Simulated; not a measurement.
## AlRu (Pm-3m): modes against biaxial strain in the (001) plane

Aim: how do the optical modes of AlRu (Pm-3m) shift and split under this strain?

Calculated with an electronic-structure code; DFT PBEsol, scalar-relativistic, plane waves, PAW; PAW set soft_1.

**1. The structure**

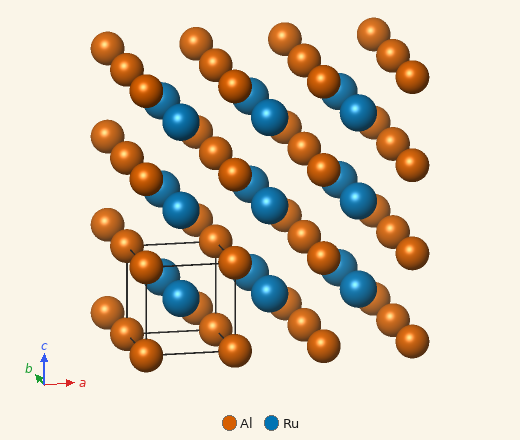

The starting structure, seen slightly off an axis (aluminium orange, ruthenium blue). 3×2×3 cells are drawn. Some periodic images of atoms are drawn too.

**2. Relaxation**

The cell and atoms are relaxed, since residual forces and stress would shift the frequencies.

Contents of input.yaml:

```yaml
crystal:
  lattice:
    - [2.9916, 0.0, 0.0]
    - [0.0, 2.9916, 0.0]
    - [0.0, 0.0, 2.9916]
  atoms:
    - { symbol: Al, position: [0.0, 0.0, 0.0] }
    - { symbol: Ru, position: [0.5, 0.5, 0.5] }
kpoints:
  mp_grid: { grid: [14, 14, 14] }
hamiltonian:
  xc: pbesol
  pseudopotentials: { kind: paw, paw: { folder: soft_1 }, xc_functional: pbe }
scf:
  occupations: { method: gaussian, width: 0.1 }
output:
  forces: true
  stress: true
  eigenvalues: true
  write_density: true
  write_potential: true
  elf: true
  volumetric_format: npy
relax:
  adjacent_minimum: "off"
  f_tol: 0.005
  max_steps: 80
  cell: { stress_tol: 0.05 }
```

Launch:

```bash
$ dft run input.yaml --threads 4 --pin off --max-ram 10240MiB --backend cpu --events-out ev --progress --plain --runs-dir out
```

Numbers of over 12 decimals in the logs are rounded to 6 here.

Output:

```text
Engine: dft, aarch64-unknown-linux-gnu
Pseudopotentials: kind: paw
Pseudopotential: Al, paw, valence charge 3, recommended cutoff 420 eV (normal), soft_1/Al.paw
Pseudopotential: Ru, paw, valence charge 16, recommended cutoff 420 eV (normal), soft_1/Ru.paw
Functional definition: PBEsol
  exchange = pbesol_x
  correlation = pbesol_c
Crystal: 2 atoms, lattice volume = 26.774 Å³
Basis set: ecut = 420 eV, 485 PW (Γ), exchange–correlation on 40×40×40 points (8 copies of the dense FFT grid, shifted against one another)
Bands: 14, of which v1, the nominal top of the filled ones, is band 10 counted from 1 (9 counted from 0)
Symmetry: 48 space group operations
Space group: Pm-3m (ITA 221), of the structure as read, at distance tolerance 3.0e-5 Å
k-points: 120 of 2744
Non-local potential: Al, projectors of the file, l = 0: 2, l = 1: 2, l = 2: 1
Non-local potential: Ru, projectors of the file, l = 0: 3, l = 1: 2, l = 2: 2, l = 3: 1
PAW form: soft (Blöchl's): semilocal exchange-correlation on the pseudo side does not see the compensation charge
PAW frozen core: Al, regenerated for the run's functional, and the local potential with it (the file was generated under x = pbe(κ = 0.804, μ = 0.219515), c = pbe(β = 0.066725))
PAW frozen core: Ru, regenerated for the run's functional, and the local potential with it (the file was generated under x = pbe(κ = 0.804, μ = 0.219515), c = pbe(β = 0.066725))
PAW one-centre angular grid: Al, 110 points (default); XC on 64 Gauss nodes
PAW one-centre angular grid: Ru, 590 points (default); XC on 64 Gauss nodes
Initial density: superposition of atomic densities (chi_scale 0.1, normalization cell, long waves kept (reshape's long-wave potential 0.00 eV rms))
Initial wavefunctions: pseudopotential atomic-orbital guess
Functional: x = pbesol(κ = 0.804, μ = 0.123457), c = pbesol(β = 0.046)
SCF iter   1: F=—  HF=-6343.380032 eV  |F-HF|=—  |Δ(HF+E_count)|=         —  Δρ=1.16e-1  dr2=4.36e0  ethr=3.10e-3  ⟨swp⟩=4.8  Hψ=8512  notcnv=0
preconditioner: auto → none  [metal: Δε(μ)=0.017 eV  Ē_g=8.773 eV  σ=0.100 eV  W_gap=0.10  n_scr=6 (ndim 8)  ℏωp=23.8 eV  f_vac=0.000  D(μ)=1.37/eV (n_scr^D=18)  sad-step TF]
SCF iter   2: F=—  HF=-6342.711774 eV  |F-HF|=—  |Δ(HF+E_count)|=   6.68e-1  Δρ=6.89e-2  dr2=1.59e0  ethr=3.10e-3  ⟨swp⟩=2.9  Hψ=3920  notcnv=0  defer=29
SCF iter   3: F=—  HF=-6342.346595 eV  |F-HF|=—  |Δ(HF+E_count)|=   3.65e-1  Δρ=3.98e-3  dr2=4.62e-3  ethr=3.10e-3  ⟨swp⟩=2.2  Hψ=2801  notcnv=0  defer=29
SCF iter   4: F=—  HF=-6342.345865 eV  |F-HF|=—  |Δ(HF+E_count)|=   7.30e-4  Δρ=4.95e-4  dr2=1.30e-5  ethr=2.43e-5  ⟨swp⟩=1.5  Hψ=2747  notcnv=0  defer=18
SCF iter   5: F=—  HF=-6342.345890 eV  |F-HF|=—  |Δ(HF+E_count)|=   2.47e-5  Δρ=1.31e-4  dr2=3.45e-6  ethr=6.84e-8  ⟨swp⟩=2.0  Hψ=2801  notcnv=0  defer=18
SCF iter   6: F=-6342.345889 eV  HF=-6342.345889 eV  |F-HF|=1.24e-8  |Δ(HF+E_count)|=   9.95e-7  Δρ=7.86e-6  dr2=1.50e-8  ethr=5.26e-10  ⟨swp⟩=6.6  Hψ=10286  notcnv=0
SCF 1 converged in 6 iterations: F = -6342.345889 eV  dr2 = 1.50e-8
  greatest PAW one-centre occupation: 1.000 electrons in one spin orbital (limit 2), on the Ru atom at site 1 (counted from 0), in its partial waves of l = 0
relax step   1: F+E_penalty+E_count = -6342.34588909 eV  Δ(F+E_penalty+E_count) = +0.000e0 eV  max|allowed force component| = 5.049e-29 eV/Å  Δτ_max = 0.0000 Å  P = -3.285 GPa  Ω = 26.774 Å³  (6 SCF iters, dr2 threshold 1.00e-7 eV, accepted)
Crystal: 2 atoms, lattice volume = 26.257 Å³
Initial density: handed on by an earlier stage of this run
Initial wavefunctions: those handed on with the density
iter 1 solved again at ethr=1.13e-5 eV; its pass at ethr=3.10e-3 eV (dr2=2.14e-3 eV) is discarded
SCF iter   1: F=—  HF=-6342.350723 eV  |F-HF|=—  |Δ(HF+E_count)|=         —  Δρ=2.34e-3  dr2=1.98e-3  ethr=1.13e-5  ⟨swp⟩=1.0  Hψ=10521  notcnv=0
preconditioner: auto → none  [metal: Δε(μ)=0.024 eV  Ē_g=9.045 eV  σ=0.100 eV  W_gap=0.13  n_scr=6 (ndim 8)  ℏωp=24.0 eV  f_vac=0.000  D(μ)=1.84/eV (n_scr^D=18)]
SCF iter   2: F=—  HF=-6342.350306 eV  |F-HF|=—  |Δ(HF+E_count)|=   4.17e-4  Δρ=8.52e-4  dr2=2.35e-4  ethr=1.04e-5  ⟨swp⟩=1.1  Hψ=1707  notcnv=0
SCF iter   3: F=—  HF=-6342.350242 eV  |F-HF|=—  |Δ(HF+E_count)|=   6.42e-5  Δρ=1.18e-4  dr2=3.82e-6  ethr=1.24e-6  ⟨swp⟩=2.0  Hψ=1996  notcnv=0
SCF iter   4: F=—  HF=-6342.350268 eV  |F-HF|=—  |Δ(HF+E_count)|=   2.57e-5  Δρ=1.75e-5  dr2=1.71e-8  ethr=2.01e-8  ⟨swp⟩=2.3  Hψ=2270  notcnv=0
iter 5 did not close the SCF: its close was put off for the readings that it lacked (scf_convergence_deferred on its scf_iter line)
SCF iter   5: F=-6342.350268 eV  HF=-6342.350268 eV  |F-HF|=3.74e-10  |Δ(HF+E_count)|=   1.23e-8  Δρ=1.18e-6  dr2=4.76e-10  ethr=8.99e-11  ⟨swp⟩=2.1  Hψ=2387  notcnv=0
SCF iter   6: F=-6342.350268 eV  HF=-6342.350268 eV  |F-HF|=1.36e-11  |Δ(HF+E_count)|=  1.17e-10  Δρ=2.38e-7  dr2=1.80e-11  ethr=2.51e-12  ⟨swp⟩=3.9  Hψ=7173  notcnv=0
SCF 2 converged in 6 iterations: F = -6342.350268 eV  dr2 = 1.80e-11
relax step   2: F+E_penalty+E_count = -6342.35026760 eV  Δ(F+E_penalty+E_count) = -4.379e-3 eV  max|allowed force component| = 1.259e-29 eV/Å  Δτ_max = 0.0000 Å  P = +0.894 GPa  Ω = 26.257 Å³  energy of the carried Pulay correction = +4.033e-4 eV  (6 SCF iters, dr2 threshold 2.00e-7 eV, accepted)
Crystal: 2 atoms, lattice volume = 26.366 Å³
iter 1 solved again at ethr=4.48e-7 eV; its pass at ethr=3.10e-3 eV (dr2=8.51e-5 eV) is discarded
SCF iter   1: F=—  HF=-6342.350473 eV  |F-HF|=—  |Δ(HF+E_count)|=         —  Δρ=4.92e-4  dr2=8.84e-5  ethr=4.48e-7  ⟨swp⟩=2.0  Hψ=9391  notcnv=0
preconditioner: auto → none  [metal: Δε(μ)=0.018 eV  Ē_g=9.019 eV  σ=0.100 eV  W_gap=0.10  n_scr=6 (ndim 8)  ℏωp=24.0 eV  f_vac=0.000  D(μ)=1.86/eV (n_scr^D=18)]
SCF iter   2: F=—  HF=-6342.350480 eV  |F-HF|=—  |Δ(HF+E_count)|=   7.18e-6  Δρ=1.80e-4  dr2=1.05e-5  ethr=4.48e-7  ⟨swp⟩=1.2  Hψ=1726  notcnv=0
SCF iter   3: F=—  HF=-6342.350477 eV  |F-HF|=—  |Δ(HF+E_count)|=   3.00e-6  Δρ=2.79e-5  dr2=2.42e-7  ethr=5.52e-8  ⟨swp⟩=1.7  Hψ=1937  notcnv=0
iter 4 did not close the SCF: its close was put off for the readings that it lacked (scf_convergence_deferred on its scf_iter line)
SCF iter   4: F=-6342.350477 eV  HF=-6342.350477 eV  |F-HF|=4.06e-10  |Δ(HF+E_count)|=   4.55e-8  Δρ=4.05e-6  dr2=9.98e-10  ethr=1.28e-9  ⟨swp⟩=2.1  Hψ=2107  notcnv=0
iter 5 did not close the SCF: its close was put off for the readings that it lacked (scf_convergence_deferred on its scf_iter line)
SCF iter   5: F=-6342.350477 eV  HF=-6342.350477 eV  |F-HF|=5.64e-11  |Δ(HF+E_count)|=  5.78e-10  Δρ=4.96e-7  dr2=6.25e-11  ethr=5.25e-12  ⟨swp⟩=2.6  Hψ=2866  notcnv=0
SCF iter   6: F=-6342.350477 eV  HF=-6342.350477 eV  |F-HF|=0.00e0  |Δ(HF+E_count)|=  1.55e-11  Δρ=6.72e-8  dr2=1.08e-12  ethr=1.00e-12  ⟨swp⟩=4.0  Hψ=6802  notcnv=0
SCF 3 converged in 6 iterations: F = -6342.350477 eV  dr2 = 1.08e-12
relax step   3: F+E_penalty+E_count = -6342.35047695 eV  Δ(F+E_penalty+E_count) = -2.093e-4 eV  max|allowed force component| = 4.207e-30 eV/Å  Δτ_max = 0.0000 Å  P = -0.023 GPa  Ω = 26.366 Å³  energy of the carried Pulay correction = +3.177e-4 eV  (6 SCF iters, dr2 threshold 2.00e-7 eV, accepted)
Initial wavefunctions: pseudopotential atomic-orbital guess (no wavefunctions were taken with the density)
iter 1 solved again at ethr=1.13e-8 eV; its pass at ethr=3.10e-3 eV (dr2=2.15e-6 eV) is discarded
SCF iter   1: F=—  HF=-6342.350145 eV  |F-HF|=—  |Δ(HF+E_count)|=         —  Δρ=2.66e-5  dr2=2.16e-8  ethr=1.13e-8  ⟨swp⟩=3.2  Hψ=13716  notcnv=0
preconditioner: auto → none  [metal: Δε(μ)=0.021 eV  Ē_g=9.017 eV  σ=0.100 eV  W_gap=0.12  n_scr=6 (ndim 8)  ℏωp=24.0 eV  f_vac=0.000  D(μ)=1.86/eV (n_scr^D=18)]
SCF iter   2: F=—  HF=-6342.350170 eV  |F-HF|=—  |Δ(HF+E_count)|=   2.54e-5  Δρ=1.25e-5  dr2=4.26e-9  ethr=1.14e-10  ⟨swp⟩=2.0  Hψ=2715  notcnv=0
SCF iter   3: F=—  HF=-6342.350170 eV  |F-HF|=—  |Δ(HF+E_count)|=   1.23e-8  Δρ=1.92e-6  dr2=1.22e-10  ethr=2.24e-11  ⟨swp⟩=2.7  Hψ=2819  notcnv=0
iter 4 did not close the SCF: its close was put off for the readings that it lacked (scf_convergence_deferred on its scf_iter line)
SCF iter   4: F=-6342.350170 eV  HF=-6342.350170 eV  |F-HF|=1.46e-11  |Δ(HF+E_count)|=  3.07e-10  Δρ=4.10e-7  dr2=6.77e-12  ethr=1.00e-12  ⟨swp⟩=1.6  Hψ=2364  notcnv=0
iter 5 did not close the SCF: its close was put off for the readings that it lacked (scf_convergence_deferred on its scf_iter line)
SCF iter   5: F=-6342.350170 eV  HF=-6342.350170 eV  |F-HF|=9.09e-13  |Δ(HF+E_count)|=  1.46e-11  Δρ=5.72e-8  dr2=5.64e-13  ethr=1.00e-12  ⟨swp⟩=1.0  Hψ=1680  notcnv=0
iter 6 did not close the SCF: its close was put off for the readings that it lacked (scf_convergence_deferred on its scf_iter line)
SCF iter   6: F=-6342.350170 eV  HF=-6342.350170 eV  |F-HF|=9.09e-13  |Δ(HF+E_count)|=    0.00e0  Δρ=4.06e-9  dr2=2.80e-15  ethr=1.00e-12  ⟨swp⟩=1.0  Hψ=1680  notcnv=0
iter 7 did not close the SCF: its close was put off for the readings that it lacked (scf_convergence_deferred on its scf_iter line)
SCF iter   7: F=-6342.350170 eV  HF=-6342.350170 eV  |F-HF|=0.00e0  |Δ(HF+E_count)|=    0.00e0  Δρ=8.77e-10  dr2=1.79e-16  ethr=1.00e-12  ⟨swp⟩=1.0  Hψ=1680  notcnv=0
SCF iter   8: F=-6342.350170 eV  HF=-6342.350170 eV  |F-HF|=9.09e-13  |Δ(HF+E_count)|=  1.82e-12  Δρ=1.85e-10  dr2=2.57e-18  ethr=1.00e-12  ⟨swp⟩=2.0  Hψ=4305  notcnv=0
SCF 4 converged in 8 iterations: F = -6342.350170 eV  dr2 = 2.57e-18
relax step   4: F+E_penalty+E_count = -6342.35017004 eV  Δ(F+E_penalty+E_count) = +3.069e-4 eV  max|allowed force component| = 5.374e-30 eV/Å  Δτ_max = 0.0000 Å  P = -0.028 GPa  Ω = 26.366 Å³  stress off target by 2.79e-2 GPa  SCF on the basis re-selected at this cell (its energy is not comparable with the rows above)  (8 SCF iters)
basis re-selected at this cell: Δ(F+E_penalty+E_count) = +3.069e-4 eV, ΔP = -0.005 GPa vs the last step (what re-selecting the basis moved, of the pressure what is left beyond the Pulay correction that the steps carried, after the strain that the cell walked since its last selection, with what the two solves' SCF thresholds leave and, on support functions, any second-order correction that the steps lacked; it is no m [...]
SCF converged after 8 iterations
Free energy (F): -6342.350170 eV
Harris-Foulkes:  -6342.350170 eV  (|F-HF|=9.09e-13)
Internal energy: -6342.340882 eV  (E = F + TS)
E sigma→0 (E₀):  -6342.345526 eV
Entropy (-TS):   -0.009288 eV (-4.644 meV/atom)
Fermi energy:    16.177682 eV
--- Per-component energies (eV) ---
  E_band       = -118.719747
  E_kinetic    = 488.708797
  E_local      = -1797.786355  (includes V_loc(G=0)·N_el)
  E_nonlocal   = 427.499847
  E_hartree    = 651.146139
  E_xc         = -208.492801
  E_vxc        = -246.448184  (∫ρ·V_xc dr)
  E_paw        = -3898.628109  (= ΣΔE_a)
  E_vpaw       = -292.986779  (= ΣTr[D̂ρ^β])
  E_aug_tail   = 0.000651  (compensation charges beyond the density's cutoff)
  E_ewald      = -2005.061486
  E_core_change = 0.272436  (= ΣΔE_core)
  E_smearing   = -0.009288  (= −TS)
  E_closure    = 0.000000  (closes the sum)
  Σ components = -6342.350170   (vs F -6342.350170, Δ=0.00e0)
--- Forces (eV/Å), atoms counted from 1 ---
  atom   1  Al     0.00000000     0.00000000     0.00000000
  atom   2  Ru    -0.00000000     0.00000000    -0.00000000
  max |Σ_I F_I| component: 1.04e-29 eV/Å
--- Stress (GPa, compression-positive) ---
       -0.027906      -0.000000       0.000000
       -0.000000      -0.027906      -0.000000
        0.000000      -0.000000      -0.027906
  P = ⅓ Tr σ = -0.0279 GPa (-0.279 kbar)
--- Band table (eV; the first three rows and the last of 120) ---
  k-point 0: bands = [... 6 lower, 12.5057, 16.3747, 16.3747, 16.3747, 22.3188, 22.3188, 22.3188, 27.2242]
  k-point 1: bands = [... 6 lower, 12.5421, 16.2478, 16.2478, 16.3872, 21.8353, 22.5194, 22.5194, 26.9927]
  k-point 2: bands = [... 6 lower, 12.6419, 15.9248, 15.9248, 16.4225, 20.8101, 23.0640, 23.0640, 26.3920]
  k-point 119: bands = [... 6 lower, 11.4647, 17.8450, 17.8450, 18.8744, 20.3135, 20.3135, 20.3135, 24.8935]
--- Relaxed structure (3 steps of the walk, 3 accepted, 1 SCFs on fresh bases) ---
  F+E_penalty+E_count = -6342.35017004 eV   max|allowed force component| = 5.374e-30 eV/Å   (the final SCF, on the basis selected at the relaxed cell)
  cell:  # Å, volume = 26.3658 Å³
    - [2.976325, 0, 0]
    - [0, 2.976325, 0]
    - [0, 0, 2.976325]
  atoms:
    - { symbol: Al, position: [0, 0, 0] }
    - { symbol: Ru, position: [0.5, 0.5, 0.5] }
```

It took 3.2 s on 4 threads of Arm Neoverse V1, shared host; peak memory 0.35 GiB.

Relaxation path:

| step | energy less that of the first step (eV) | largest force component (eV/Å) | pressure (GPa) | volume (Å³) |
| --- | --- | --- | --- | --- |
| 1 | 0.0000 | 0.0000 | -3.29 | 26.77 |
| 2 | -0.0044 | 0.0000 | 0.89 | 26.26 |
| 3 | -0.0046 | 0.0000 | -0.02 | 26.37 |
| 4* | -0.0043 | 0.0000 | -0.03 | 26.37 |

Relaxation steps marked * repeat the geometry before them on a plane-wave basis chosen anew for their cell, so energy and pressure can jump there.

The run keeps the 48 symmetry operations that it works with, so distortions that break them were not tested.

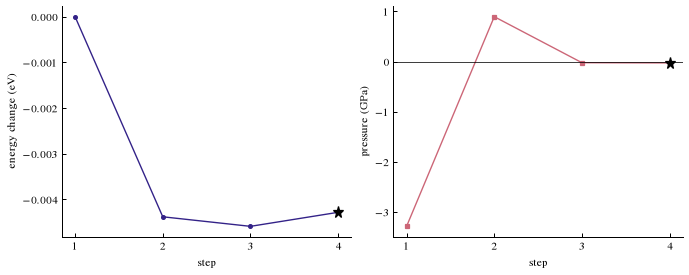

Energy and pressure along the relaxation. Stars mark steps on a basis chosen anew.

| conventional cell, symmetrised | before | after | change |
| --- | --- | --- | --- |
| a (Å) | 2.992 | 2.976 | -0.5 % |
| b (Å) | 2.992 | 2.976 | -0.5 % |
| c (Å) | 2.992 | 2.976 | -0.5 % |
| volume (Å³/atom) | 13.39 | 13.18 | -1.5 % |

Final coordinates:

```cif
data_structure
_symmetry_space_group_name_H-M 'P 1'
_symmetry_Int_Tables_number 1
_cell_length_a 2.9763
_cell_length_b 2.9763
_cell_length_c 2.9763
_cell_angle_alpha 90.000
_cell_angle_beta 90.000
_cell_angle_gamma 90.000
_cell_volume 26.37
loop_
_atom_site_label
_atom_site_type_symbol
_atom_site_fract_x
_atom_site_fract_y
_atom_site_fract_z
_atom_site_occupancy
Al1 Al 0.00000 0.00000 0.00000 1
Ru2 Ru 0.50000 0.50000 0.50000 1
```

This step gave:

| Property | Result |
| --- | --- |
| pressure | -0.02791 GPa |
| volume per atom | 13.18 Å³ |
| gap on the k-mesh | 0 eV |

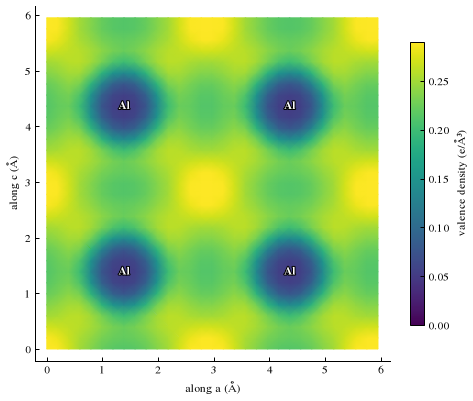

Valence density in the ac plane at fractional y = 0.000, with atoms of Al within 0.2 Å of it. It is the smooth field of the valence electrons, not physical close to the nuclei. The map starts off the cell's origin, so that atoms lie inside it.

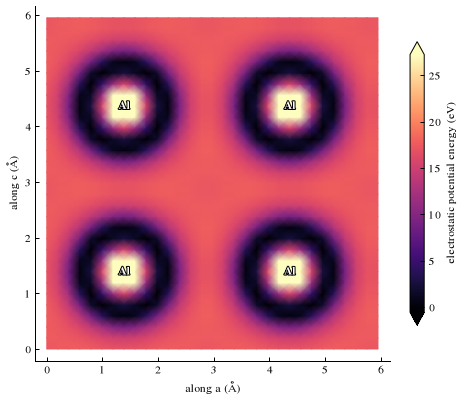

Electrostatic potential energy in the ac plane at fractional y = 0.000, with atoms of Al within 0.2 Å of it. With pseudopotentials it is smooth inside the atoms' cores, unlike the true potential. The map starts off the cell's origin, so that atoms lie inside it.

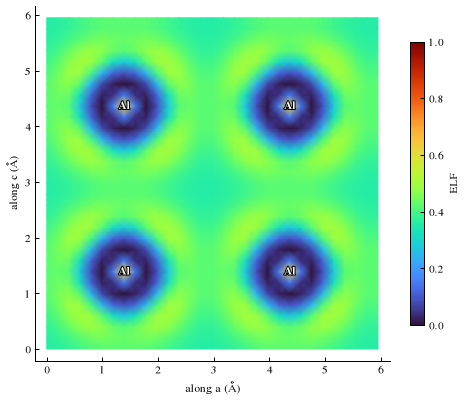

ELF in the ac plane at fractional y = 0.000, with atoms of Al within 0.2 Å of it. It is the smooth field of the valence electrons, not physical close to the nuclei. The map starts off the cell's origin, so that atoms lie inside it.

In this step the volume went from 13.39 to 13.18 Å³/atom.

**3. Tight relaxation**

Phonons need small forces and stress, so the relaxation is finished with tight tolerances on 16×16×16 k points.

Contents of input.yaml:

```yaml
crystal:
  lattice:
    - [2.9763250904, 0.0, 0.0]
    - [0.0, 2.9763250904, 0.0]
    - [0.0, 0.0, 2.9763250904]
  atoms:
    - { symbol: Al, position: [0.0, 0.0, 0.0] }
    - { symbol: Ru, position: [0.5, 0.5, 0.5] }
kpoints:
  mp_grid: { grid: [16, 16, 16] }
hamiltonian:
  xc: pbesol
  pseudopotentials: { kind: paw, paw: { folder: soft_1 }, xc_functional: pbe }
scf:
  occupations: { method: methfessel_paxton, width: 0.2 }
output:
  forces: true
  stress: true
  eigenvalues: true
relax:
  adjacent_minimum: "off"
  f_tol: 0.001
  max_steps: 60
  cell: { stress_tol: 0.01 }
```

Output:

```text
[...]
Crystal: 2 atoms, lattice volume = 26.366 Å³
Basis set: ecut = 420 eV, 485 PW (Γ), exchange–correlation on 40×40×40 points (8 copies of the dense FFT grid, shifted against one another)
Bands: 14, of which v1, the nominal top of the filled ones, is band 10 counted from 1 (9 counted from 0)
Symmetry: 48 space group operations
[...]
k-points: 165 of 4096
[...]
k-point 164: bands = [... 6 lower, 11.4700, 17.8493, 17.8493, 18.8853, 20.3198, 20.3198, 20.3198, 24.9045]
--- Relaxed structure (3 steps of the walk, 3 accepted, 1 SCFs on fresh bases) ---
[...]
cell:  # Å, volume = 26.3573 Å³
    - [2.976006, 0, 0.0]
    - [0, 2.976006, 0]
    - [0.0, 0, 2.976006]
  atoms:
    - { symbol: Al, position: [0, 0, 0] }
    - { symbol: Ru, position: [0.5, 0.5, 0.5] }
[key lines of the parts left out:]
SCF converged after 5 iterations
Free energy (F): -6342.349559 eV
Fermi energy:    16.200794 eV
P = ⅓ Tr σ = -0.0002 GPa (-0.002 kbar)
```

It took 3.6 s on 4 threads; peak memory 0.36 GiB; 13 s of CPU time.

Little changed from the start: no atom moved by 0.005 Å and no cell edge by 0.1 %.

Numbers from this step:

```
pressure : -1.99e-4 GPa
```

The forces vanish by symmetry and the pressure is 0.000 GPa, within the tolerances set. The cell now holds 13.18 Å³/atom.

(Part 1 of 2 ends here.)

[Logs are printed without paths, hosts, clocks, repeated set-up lines and the standing remarks that a program may print on its own settings, such as how far it seeks lower states.]

[Hosts, paths, dates, database ids (printed as entryN), source tags and the programs' standing remarks are cut or masked in the printed files.]
